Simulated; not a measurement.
# Molecular dynamics, with input and output: CH₂ClFOSi

CH₂ClFOSi, SMILES F[SiH]1OC1Cl, computed with RKS PBE-d3bj/def2-SVP.

The geometry comes from this level: PBE0-D4/def2-TZVP. Figures and captions count atoms from 1; the log counts them from 0 in places.

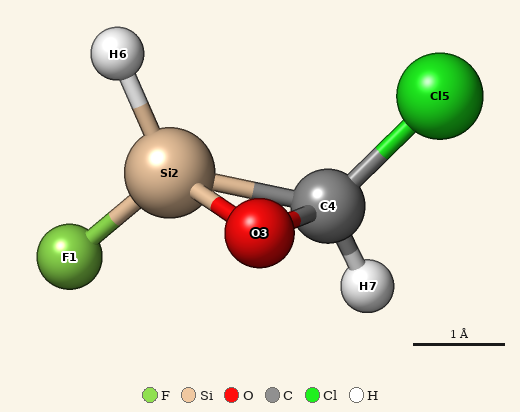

Figure 1. The structure as given in the input (ball-and-stick view, seen at a tilt; atoms are numbered from 1 in the order of the input). Bond lengths as drawn: C–Cl 1.76 Å, C–H 1.09 Å, C–O 1.46 Å, C–Si 1.80 Å, F–Si 1.58 Å, H–Si 1.47 Å and O–Si 1.65 Å.

## Key numbers

```tsv
quantity	value
outcome	finished
mean temperature over the second half	767 K
trajectory	30 steps, 15 fs
ensemble	nve
temperature in the input	1500 K
time step	0.5 fs
potential energy (last step)	−26208.0258 eV
mean-field energy (last step)	−26207.8784 eV
dispersion energy (last step)	−0.1474 eV
SCF solution under orbital rotations (last step)	stable
largest force (length of the vector) (last step)	3.164 eV/Å
dipole moment (last step)	1.77 D
hardware	2 threads of Arm Neoverse V1, 23 GiB of memory available, shared host
wall time	40 s (CPU time 77 s)
peak memory	0.39 GiB
```

## Notes

So short a trajectory is not equilibrated.

## Input
```yaml
crystal:
  periodic: [false, false, false]
  atoms:
    - {symbol: F, position_ang: [-1.129632, -1.513330, 1.223860]}
    - {symbol: Si, position_ang: [-0.207916, -0.292294, 0.827587]}
    - {symbol: O, position_ang: [1.051985, -0.596743, -0.185614]}
    - {symbol: C, position_ang: [0.055366, 0.226651, -0.872879]}
    - {symbol: Cl, position_ang: [0.629841, 1.830434, -1.301128]}
    - {symbol: H, position_ang: [0.010492, 0.538591, 2.016446]}
    - {symbol: H, position_ang: [-0.348935, -0.261409, -1.754073]}
basis:
  gaussian: {orbitals: def2-SVP}
hamiltonian: {xc: {name: PBE}, dispersion: d3bj}
md: {timestep: 0.5 fs, n_steps: 30, ensemble: nve, temperature: 1500, initial_velocities: maxwell_boltzmann, seed: 29}
```

Run as:
```bash
dft run in.yaml --threads 2 --pin off --events-out ev --progress --plain --max-ram 4352MiB
```

## Output
```
Functional definition: PBE
  name "PBE"
  cite "Perdew, Burke & Ernzerhof, Phys. Rev. Lett. 77, 3865 (1996) doi:10.1103/PhysRevLett.77.3865"
  parent pbe
  parameter kappa = 0.804
  parameter beta = 0.06672455060314922
  exchange = pbe_x(kappa = kappa, mu = beta*pi^2/3)
  correlation = pbe_c(beta = beta)
956 factors; their error is unknown
mean field evaluation 1: about -26201.4975 eV, gradient 5.9e1 eV
mean field evaluation 2: about -26158.9474 eV, gradient 1.5e2 eV
mean field evaluation 4: about -26208.0575 eV, gradient 1.4e1 eV
mean field evaluation 8: about -26208.4098 eV, gradient 8.5e-2 eV
mean field evaluation 16: about -26208.3445 eV, gradient 1.5e-5 eV
mean field -26208.34452698 eV, -963.1388967124 hartree, gradient 1.5e-5 eV, S^2 0.000000; 0 other end points of the search recorded, 0 dependent functions left out
the calculation of the forces begins
reference -26208.34455602 eV, -963.1388977798 hartree; 28, 28 occupied and 60, 60 virtual orbitals, 956 factors
md step     0: t =     0.00 fs  T =  1500.0 K  F+E_penalty+E_count = -26208.49537045 eV  E_kin = 0.969450 eV  conserved = -26207.52592046 eV  (27 SCF iters)
these checks for a lower state are left out or cut short: starts, cluster_reference, orbital_swaps, neighbouring_geometries, increment
956 factors; their error is unknown
mean field -26208.32066274 eV, -963.1380197177 hartree, gradient 2.3e-5 eV, S^2 0.000000; 0 other end points of the search recorded, 0 dependent functions left out
the calculation of the forces begins
reference -26208.32069176 eV, -963.1380207844 hartree; 28, 28 occupied and 60, 60 virtual orbitals, 956 factors
md step     1: t =     0.50 fs  T =  1463.9 K  F+E_penalty+E_count = -26208.47149644 eV  E_kin = 0.946088 eV  conserved = -26207.52540857 eV  (30 SCF iters, 3 dispersion substeps)
[... from here on the SCF iterations and repeated set-up lines of each step are left out, up to the last step ...]
md step     2: t =     1.00 fs  T =  1402.0 K  F+E_penalty+E_count = -26208.43057112 eV  E_kin = 0.906124 eV  conserved = -26207.52444745 eV  (30 SCF iters, 3 dispersion substeps)
md step     3: t =     1.50 fs  T =  1337.1 K  F+E_penalty+E_count = -26208.38762813 eV  E_kin = 0.864160 eV  conserved = -26207.52346850 eV  (29 SCF iters, 3 dispersion substeps)
md step     4: t =     2.00 fs  T =  1291.3 K  F+E_penalty+E_count = -26208.35758401 eV  E_kin = 0.834552 eV  conserved = -26207.52303246 eV  (29 SCF iters, 3 dispersion substeps)
md step     5: t =     2.50 fs  T =  1274.4 K  F+E_penalty+E_count = -26208.34702865 eV  E_kin = 0.823644 eV  conserved = -26207.52338425 eV  (29 SCF iters, 3 dispersion substeps)
md step     6: t =     3.00 fs  T =  1278.7 K  F+E_penalty+E_count = -26208.35067682 eV  E_kin = 0.826442 eV  conserved = -26207.52423479 eV  (29 SCF iters, 3 dispersion substeps)
md step     7: t =     3.50 fs  T =  1284.9 K  F+E_penalty+E_count = -26208.35549651 eV  E_kin = 0.830462 eV  conserved = -26207.52503423 eV  (30 SCF iters, 3 dispersion substeps)
md step     8: t =     4.00 fs  T =  1274.0 K  F+E_penalty+E_count = -26208.34876952 eV  E_kin = 0.823367 eV  conserved = -26207.52540293 eV  (30 SCF iters, 3 dispersion substeps)
md step     9: t =     4.50 fs  T =  1235.8 K  F+E_penalty+E_count = -26208.32397043 eV  E_kin = 0.798678 eV  conserved = -26207.52529262 eV  (30 SCF iters, 3 dispersion substeps)
md step    10: t =     5.00 fs  T =  1171.3 K  F+E_penalty+E_count = -26208.28187312 eV  E_kin = 0.757003 eV  conserved = -26207.52486971 eV  (30 SCF iters, 3 dispersion substeps)
md step    11: t =     5.50 fs  T =  1089.3 K  F+E_penalty+E_count = -26208.22832736 eV  E_kin = 0.703991 eV  conserved = -26207.52433666 eV  (30 SCF iters, 3 dispersion substeps)
md step    12: t =     6.00 fs  T =  1001.7 K  F+E_penalty+E_count = -26208.17123356 eV  E_kin = 0.647394 eV  conserved = -26207.52383949 eV  (30 SCF iters, 3 dispersion substeps)
md step    13: t =     6.50 fs  T =   920.2 K  F+E_penalty+E_count = -26208.11820838 eV  E_kin = 0.594752 eV  conserved = -26207.52345633 eV  (30 SCF iters, 3 dispersion substeps)
md step    14: t =     7.00 fs  T =   854.1 K  F+E_penalty+E_count = -26208.07524590 eV  E_kin = 0.552028 eV  conserved = -26207.52321830 eV  (30 SCF iters, 3 dispersion substeps)
md step    15: t =     7.50 fs  T =   809.2 K  F+E_penalty+E_count = -26208.04610973 eV  E_kin = 0.522973 eV  conserved = -26207.52313643 eV  (30 SCF iters, 3 dispersion substeps)
md step    16: t =     8.00 fs  T =   787.4 K  F+E_penalty+E_count = -26208.03209545 eV  E_kin = 0.508882 eV  conserved = -26207.52321390 eV  (31 SCF iters, 3 dispersion substeps)
md step    17: t =     8.50 fs  T =   786.8 K  F+E_penalty+E_count = -26208.03194879 eV  E_kin = 0.508497 eV  conserved = -26207.52345215 eV  (31 SCF iters, 3 dispersion substeps)
md step    18: t =     9.00 fs  T =   801.6 K  F+E_penalty+E_count = -26208.04188373 eV  E_kin = 0.518043 eV  conserved = -26207.52384033 eV  (29 SCF iters, 3 dispersion substeps)
md step    19: t =     9.50 fs  T =   822.4 K  F+E_penalty+E_count = -26208.05584321 eV  E_kin = 0.531508 eV  conserved = -26207.52433518 eV  (31 SCF iters, 3 dispersion substeps)
md step    20: t =    10.00 fs  T =   837.8 K  F+E_penalty+E_count = -26208.06629818 eV  E_kin = 0.541463 eV  conserved = -26207.52483499 eV  (31 SCF iters, 3 dispersion substeps)
md step    21: t =    10.50 fs  T =   836.7 K  F+E_penalty+E_count = -26208.06593982 eV  E_kin = 0.540773 eV  conserved = -26207.52516636 eV  (31 SCF iters, 3 dispersion substeps)
md step    22: t =    11.00 fs  T =   812.7 K  F+E_penalty+E_count = -26208.05037232 eV  E_kin = 0.525248 eV  conserved = -26207.52512470 eV  (31 SCF iters, 3 dispersion substeps)
md step    23: t =    11.50 fs  T =   768.2 K  F+E_penalty+E_count = -26208.02109129 eV  E_kin = 0.496491 eV  conserved = -26207.52460061 eV  (31 SCF iters, 3 dispersion substeps)
md step    24: t =    12.00 fs  T =   716.5 K  F+E_penalty+E_count = -26207.98680991 eV  E_kin = 0.463058 eV  conserved = -26207.52375158 eV  (31 SCF iters, 3 dispersion substeps)
md step    25: t =    12.50 fs  T =   677.3 K  F+E_penalty+E_count = -26207.96077078 eV  E_kin = 0.437739 eV  conserved = -26207.52303144 eV  (32 SCF iters, 3 dispersion substeps)
md step    26: t =    13.00 fs  T =   666.8 K  F+E_penalty+E_count = -26207.95388952 eV  E_kin = 0.430969 eV  conserved = -26207.52292006 eV  (32 SCF iters, 3 dispersion substeps)
md step    27: t =    13.50 fs  T =   687.4 K  F+E_penalty+E_count = -26207.96779649 eV  E_kin = 0.444283 eV  conserved = -26207.52351330 eV  (30 SCF iters, 3 dispersion substeps)
md step    28: t =    14.00 fs  T =   725.7 K  F+E_penalty+E_count = -26207.99346684 eV  E_kin = 0.469034 eV  conserved = -26207.52443280 eV  (31 SCF iters, 3 dispersion substeps)
md step    29: t =    14.50 fs  T =   760.5 K  F+E_penalty+E_count = -26208.01669626 eV  E_kin = 0.491537 eV  conserved = -26207.52515974 eV  (31 SCF iters, 3 dispersion substeps)
these checks for a lower state are left out or cut short: starts, cluster_reference, orbital_swaps, neighbouring_geometries, increment
956 factors; their error is unknown
mean field -26207.87834381 eV, -963.1217647972 hartree, gradient 8.6e-6 eV, S^2 0.000000; 0 other end points of the search recorded, 0 dependent functions left out
the calculation of the forces begins
reference -26207.87837260 eV, -963.1217658552 hartree; 28, 28 occupied and 60, 60 virtual orbitals, 956 factors
956 factors; their error is unknown
mean field evaluation 256: about -26207.9401 eV, gradient 1.3e0 eV
mean field -26207.87834381 eV, -963.1217647972 hartree, gradient 8.5e-6 eV, S^2 0.000000; 1 other end points of the search recorded, 0 dependent functions left out
the calculation of the forces begins
reference -26207.87837260 eV, -963.1217658552 hartree; 28, 28 occupied and 60, 60 virtual orbitals, 956 factors
md step    30: t =    15.00 fs  T =   774.2 K  F+E_penalty+E_count = -26208.02578479 eV  E_kin = 0.500378 eV  conserved = -26207.52540645 eV  (28 SCF iters, 3 dispersion substeps)
```

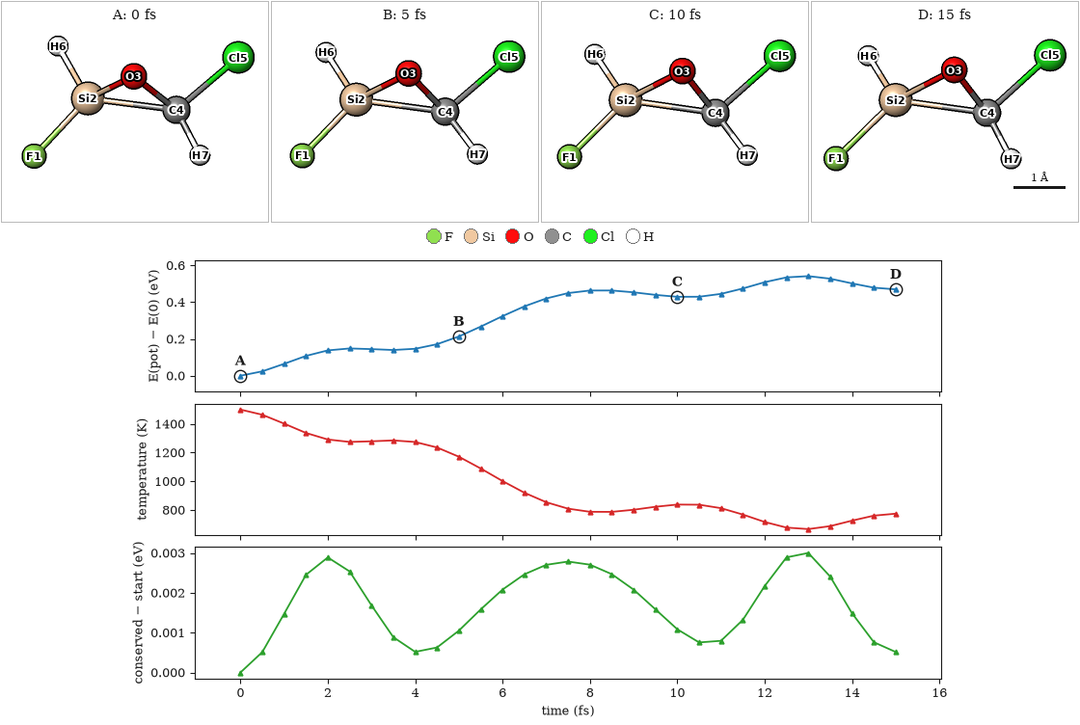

Figure 2. Frames of the molecular dynamics (ball-and-stick, seen at a tilt) above the curves, on which the letters mark them. The trajectory kept here has 31 frames over 15 fs. The temperature starts at 1500 K, ranges from 667 to 1500 K and averages 767 K over the second half. The potential energy ends 0.470 eV above its first value. The conserved quantity stays within 0.003 eV. After an unweighted best fit of the last frame on the first, the root-mean-square displacement is 0.14 Å, and O3 has moved furthest (0.24 Å).

```
Total energy: -26208.02581358 eV, -963.1271842110 hartree
Atom 0 at    -1.247243    -1.559700     1.362612 Å, force     0.941376     0.277596    -0.624546 eV/Å
Atom 1 at    -0.229088    -0.356041     0.843950 Å, force     0.479816     0.010092    -1.645836 eV/Å
Atom 2 at     1.188906    -0.457739    -0.314629 Å, force    -2.232343    -1.210845     1.886596 eV/Å
Atom 3 at     0.022219     0.180903    -0.913560 Å, force     1.351608     0.872310     0.641943 eV/Å
Atom 4 at     0.667601     1.859103    -1.314018 Å, force    -0.997865    -0.202356    -0.134224 eV/Å
Atom 5 at    -0.247692     0.561060     1.984597 Å, force     0.466845     0.277362     0.266314 eV/Å
Atom 6 at    -0.390377    -0.303196    -1.807462 Å, force    -0.009435    -0.024160    -0.390248 eV/Å
Dipole moment:    -0.262948    -0.105898     0.236754 e Å
```

## Trajectory as extended XYZ (Å, eV, eV/Å), 14 of the 31 frames kept, from step=0 to step=30
```
7
Properties=species:S:1:pos:R:3:forces:R:3 step=0 time_fs=0.0 energy=-26208.49537 temperature=1500.0
F    -1.1296   -1.5133    1.2239   -0.9875  -1.3553   0.4634
Si   -0.2079   -0.2923    0.8276   -0.2410   1.2366   0.6813
O     1.0520   -0.5967   -0.1856    1.2200  -0.4718  -0.6697
C     0.0554    0.2267   -0.8729    0.1070   0.1878  -0.0296
Cl    0.6298    1.8304   -1.3011    0.1412   0.5279  -0.1505
H     0.0105    0.5386    2.0164    0.0590   0.1812   0.2630
H    -0.3489   -0.2614   -1.7541   -0.2987  -0.3065  -0.5578
7
Properties=species:S:1:pos:R:3:forces:R:3 step=2 time_fs=1.0 energy=-26208.43057 temperature=1402.0
F    -1.1335   -1.5095    1.2316   -1.1642  -1.6864   0.5133
Si   -0.2128   -0.3007    0.8307    0.3315   1.3269  -0.0355
O     1.0655   -0.5849   -0.1982    0.6465  -0.4800  -0.2326
C     0.0464    0.2188   -0.8727    0.9099   1.0835   1.2114
Cl    0.6330    1.8317   -1.3022    0.0315   0.4933  -0.0723
H    -0.0280    0.5283    2.0102    0.1518   0.3569   0.4528
H    -0.3212   -0.2260   -1.7448   -0.9070  -1.0942  -1.8371
7
Properties=species:S:1:pos:R:3:forces:R:3 step=5 time_fs=2.5 energy=-26208.34703 temperature=1274.4
F    -1.1404   -1.5055    1.2438   -1.3749  -2.0948   0.5679
Si   -0.2199   -0.3125    0.8352    1.0980   1.5256  -0.8166
O     1.0863   -0.5677   -0.2173   -0.1538  -0.4977   0.3575
C     0.0343    0.2088   -0.8706    1.3972   1.4855   1.5218
Cl    0.6379    1.8338   -1.3038   -0.1154   0.4728   0.0372
H    -0.0828    0.5195    2.0092    0.2472   0.4934   0.5574
H    -0.2964   -0.1933   -1.7651   -1.0982  -1.3849  -2.2251
7
Properties=species:S:1:pos:R:3:forces:R:3 step=7 time_fs=3.5 energy=-26208.35550 temperature=1284.9
F    -1.1458   -1.5041    1.2522   -1.4588  -2.2811   0.5819
Si   -0.2242   -0.3197    0.8379    1.5073   1.7061  -1.0635
O     1.1002   -0.5566   -0.2299   -0.6232  -0.5134   0.6984
C     0.0276    0.2036   -0.8676    1.2107   1.0885   0.2615
Cl    0.6410    1.8353   -1.3048   -0.2059   0.4625   0.1017
H    -0.1165    0.5194    2.0151    0.2856   0.4656   0.4688
H    -0.2928   -0.1878   -1.8048   -0.7157  -0.9282  -1.0488
7
Properties=species:S:1:pos:R:3:forces:R:3 step=9 time_fs=4.5 energy=-26208.32397 temperature=1235.8
F    -1.1520   -1.5039    1.2610   -1.4840  -2.3815   0.5732
Si   -0.2279   -0.3263    0.8402    1.8123   1.9002  -1.1176
O     1.1136   -0.5458   -0.2420   -1.0394  -0.5326   0.9889
C     0.0219    0.1992   -0.8645    0.9770   0.6107  -1.2842
Cl    0.6442    1.8370   -1.3058   -0.2972   0.4369   0.1544
H    -0.1475    0.5236    2.0253    0.3136   0.3527   0.2726
H    -0.2960   -0.1911   -1.8544   -0.2822  -0.3864   0.4127
7
Properties=species:S:1:pos:R:3:forces:R:3 step=12 time_fs=6.0 energy=-26208.17123 temperature=1001.7
F    -1.1627   -1.5058    1.2747   -1.3990  -2.3573   0.5125
Si   -0.2324   -0.3350    0.8430    2.0623   2.1333  -0.9996
O     1.1326   -0.5302   -0.2590   -1.5648  -0.5761   1.3306
C     0.0148    0.1936   -0.8620    0.8774   0.2040  -2.8014
Cl    0.6487    1.8397   -1.3073   -0.4374   0.3683   0.2026
H    -0.1883    0.5358    2.0448    0.3517   0.1016  -0.1123
H    -0.3051   -0.2019   -1.9184    0.1098   0.1263   1.8676
7
Properties=species:S:1:pos:R:3:forces:R:3 step=14 time_fs=7.0 energy=-26208.07525 temperature=854.1
F    -1.1707   -1.5086    1.2841   -1.2610  -2.2287   0.4400
Si   -0.2345   -0.3398    0.8444    2.1011   2.2013  -0.8969
O     1.1441   -0.5202   -0.2693   -1.8457  -0.6218   1.5055
C     0.0110    0.1900   -0.8630    0.9470   0.1344  -3.1435
Cl    0.6515    1.8417   -1.3082   -0.5278   0.3148   0.2118
H    -0.2114    0.5456    2.0570    0.3788  -0.0637  -0.3514
H    -0.3104   -0.2083   -1.9406    0.2075   0.2639   2.2346
7
Properties=species:S:1:pos:R:3:forces:R:3 step=16 time_fs=8.0 energy=-26208.03209 temperature=787.4
F    -1.1793   -1.5125    1.2938   -1.0651  -2.0222   0.3439
Si   -0.2358   -0.3440    0.8455    2.0544   2.1787  -0.8346
O     1.1545   -0.5106   -0.2788   -2.0688  -0.6832   1.6461
C     0.0079    0.1866   -0.8665    1.0749   0.1826  -3.0165
Cl    0.6543    1.8438   -1.3090   -0.6120   0.2623   0.2029
H    -0.2308    0.5547    2.0659    0.4062  -0.1944  -0.5331
H    -0.3138   -0.2123   -1.9416    0.2103   0.2762   2.1911
7
Properties=species:S:1:pos:R:3:forces:R:3 step=18 time_fs=9.0 energy=-26208.04188 temperature=801.6
F    -1.1885   -1.5174    1.3036   -0.8216  -1.7531   0.2278
Si   -0.2365   -0.3473    0.8464    1.9382   2.0633  -0.8363
O     1.1637   -0.5014   -0.2872   -2.2355  -0.7586   1.7560
C     0.0057    0.1833   -0.8724    1.2613   0.3552  -2.4166
Cl    0.6568    1.8459   -1.3098   -0.6896   0.2099   0.1771
H    -0.2463    0.5620    2.0697    0.4315  -0.2753  -0.6385
H    -0.3151   -0.2136   -1.9220    0.1158   0.1585   1.7304
7
Properties=species:S:1:pos:R:3:forces:R:3 step=21 time_fs=10.5 energy=-26208.06594 temperature=836.7
F    -1.2031   -1.5264    1.3186   -0.3949  -1.2696   0.0265
Si   -0.2363   -0.3511    0.8471    1.6645   1.7293  -0.9636
O     1.1749   -0.4885   -0.2979   -2.3901  -0.8862   1.8638
C     0.0043    0.1791   -0.8845    1.7340   0.9404  -0.5328
Cl    0.6603    1.8491   -1.3109   -0.7974   0.1175   0.1110
H    -0.2618    0.5679    2.0639    0.4611  -0.2905  -0.6397
H    -0.3159   -0.2138   -1.8646   -0.2771  -0.3410   0.1348
7
Properties=species:S:1:pos:R:3:forces:R:3 step=23 time_fs=11.5 energy=-26208.02109 temperature=768.2
F    -1.2130   -1.5332    1.3286   -0.0887  -0.9188  -0.1186
Si   -0.2354   -0.3529    0.8471    1.4332   1.4133  -1.1117
O     1.1806   -0.4806   -0.3036   -2.4367  -0.9707   1.8991
C     0.0051    0.1771   -0.8934    2.1722   1.5206   1.1401
Cl    0.6624    1.8514   -1.3116   -0.8646   0.0398   0.0546
H    -0.2666    0.5684    2.0524    0.4733  -0.2293  -0.5363
H    -0.3192   -0.2173   -1.8225   -0.6887  -0.8548  -1.3272
7
Properties=species:S:1:pos:R:3:forces:R:3 step=25 time_fs=12.5 energy=-26207.96077 temperature=677.3
F    -1.2230   -1.5406    1.3385    0.2204  -0.5629  -0.2670
Si   -0.2341   -0.3541    0.8468    1.1757   1.0381  -1.2821
O     1.1848   -0.4733   -0.3082   -2.4381  -1.0490   1.9126
C     0.0077    0.1763   -0.9013    2.4777   1.9556   2.3364
Cl    0.6642    1.8536   -1.3123   -0.9234  -0.0439  -0.0045
H    -0.2669    0.5668    2.0359    0.4788  -0.1165  -0.3572
H    -0.3290   -0.2289   -1.7929   -0.9910  -1.2214  -2.3381
7
Properties=species:S:1:pos:R:3:forces:R:3 step=28 time_fs=14.0 energy=-26207.99347 temperature=725.7
F    -1.2378   -1.5520    1.3531    0.6664  -0.0451  -0.4865
Si   -0.2313   -0.3554    0.8455    0.7620   0.4145  -1.5247
O     1.1883   -0.4634   -0.3129   -2.3486  -1.1514   1.9073
C     0.0151    0.1781   -0.9098    2.0689   1.6003   1.8465
Cl    0.6664    1.8569   -1.3133   -0.9818  -0.1513  -0.0863
H    -0.2588    0.5627    2.0053    0.4754   0.1178   0.0103
H    -0.3609   -0.2674   -1.7889   -0.6423  -0.7850  -1.6665
7
Properties=species:S:1:pos:R:3:forces:R:3 step=30 time_fs=15.0 energy=-26208.02579 temperature=774.2
F    -1.2472   -1.5597    1.3626    0.9414   0.2776  -0.6245
Si   -0.2291   -0.3560    0.8439    0.4798   0.0101  -1.6458
O     1.1889   -0.4577   -0.3146   -2.2323  -1.2108   1.8866
C     0.0222    0.1809   -0.9136    1.3516   0.8723   0.6419
Cl    0.6676    1.8591   -1.3140   -0.9979  -0.2024  -0.1342
H    -0.2477    0.5611    1.9846    0.4668   0.2774   0.2663
H    -0.3904   -0.3032   -1.8075   -0.0094  -0.0242  -0.3902
```
